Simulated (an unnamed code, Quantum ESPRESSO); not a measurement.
## AlP: heat capacity C_V against temperature, fitted and tested on a withheld row

The database entry behind the starting cell differs from later determinations by our own check (0.1 to 0.3 % short, probably kX units), so it need not match the best structure at ambient conditions.

System: AlP, 1 Al and 1 P in the cell, space group F-43m. Cell as run: a = 3.893, b = 3.893, c = 3.893 Å, angles 60.0, 60.0, 60.0°, 2 atoms.

Method: DFT PBE, scalar-relativistic, plane waves, GBRV ultrasoft pseudopotentials (Quantum ESPRESSO 7.5). Settings shared by all rows: cutoff 40 Ry, 8×8×8 k-mesh, fixed occupations, 4×4×4 q-mesh, acoustic sum rule “simple”, DOS mesh 14×14×14. These are harmonic frequencies at zero temperature: anharmonic shifts and linewidths and thermal expansion are left out. The unnamed code's log warns that force constants on this k mesh are to be taken as unconverged, an error that the frequencies of both programs share.

Harmonic thermodynamic functions per atom, summed over the density of states scaled to three modes an atom; melting is ignored.

Results; the value marked ? is withheld:

```
temperature (K)  heat capacity C_V (J/mol-atom/K)
              0                              0.00
             50                              2.82
            100                              8.53
            200                             17.00
            300                             20.74
            400                             22.41
            500                             23.27
            600                                 ?
            700                             24.06
            800                             24.26
            900                             24.40
           1000                             24.50
```

Q: Fit the rows given and predict the heat capacity C_V at temperature = 600 K.

**Law.** At high temperature the harmonic heat capacity approaches 3R as C_V = 3R (1 − Θ²/20T² + b/T⁴), a parabola in 1/T², with Θ the second-moment Debye temperature. Only rows above 0.85 × 3R are used. In symbols, C_V = c0 + c1 w + c2 w², w = 10⁴/T², with heat capacity C_V in J/mol-atom/K.

**Fit.** Least squares on 6 rows gives c0 = 24.9309, c1 = -43.72 and c2 = 54.2468.

```csv
temperature (K),w,computed,fit,computed − fit
400,0.0625,22.41,22.410,0.000
500,0.04,23.27,23.269,0.001
700,0.020408,24.06,24.061,-0.001
800,0.015625,24.26,24.261,-0.001
900,0.012346,24.40,24.399,0.001
1000,0.01,24.50,24.499,0.001
```

The intercept, 24.93, stands against 3R = 24.94 J/(mol K). From the linear term, Θ = √(−20 × 10⁴ c1 / c0) = 592 K.

**Prediction.** At temperature = 600 K, w = 0.027778, so the law predicts 23.758 J/mol-atom/K. The computed value is 23.76 J/mol-atom/K, within one unit of its last digit of the prediction. The row lies between fitted rows, so this is an interpolation. The miss is of the size of the rounding of the printed values.

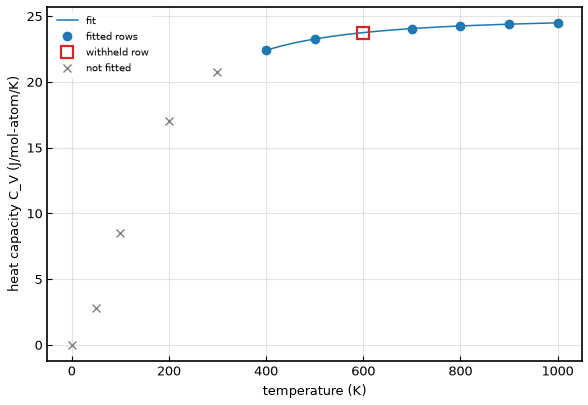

The rows, the fitted law and the withheld row.

Wall times in the study that this comes from, which may hold more runs than are used here (PBE, AlP, 2 atoms, k-mesh 8×8×8, cutoff 40 Ry), on shared hosts:

| program | run | q-mesh | hardware | wall time |
| --- | --- | --- | --- | --- |
| Quantum ESPRESSO's pw.x | SCF | – | 4 MPI ranks of Arm Neoverse V2 | 2.8 s |
| Quantum ESPRESSO's ph.x | phonons by linear response | 4×4×4 | 4 MPI ranks of Arm Neoverse V2 | 11 min |
| Quantum ESPRESSO's matdyn.x | phonon density of states | 4×4×4 | 1 thread of Arm Neoverse V2 | 3 s |

Each time is that of one step. Some steps read the files of earlier runs, which need not all be listed here.

[Host names and launcher messages were left out of these logs when they were recorded.]

[Logs are printed without paths, hosts, clocks, repeated set-up lines and the standing remarks that a program may print on its own settings, such as how far it seeks lower states.]

[Hosts, paths, dates, database ids (printed as entryN), source tags and the programs' standing remarks are cut or masked in the printed files.]
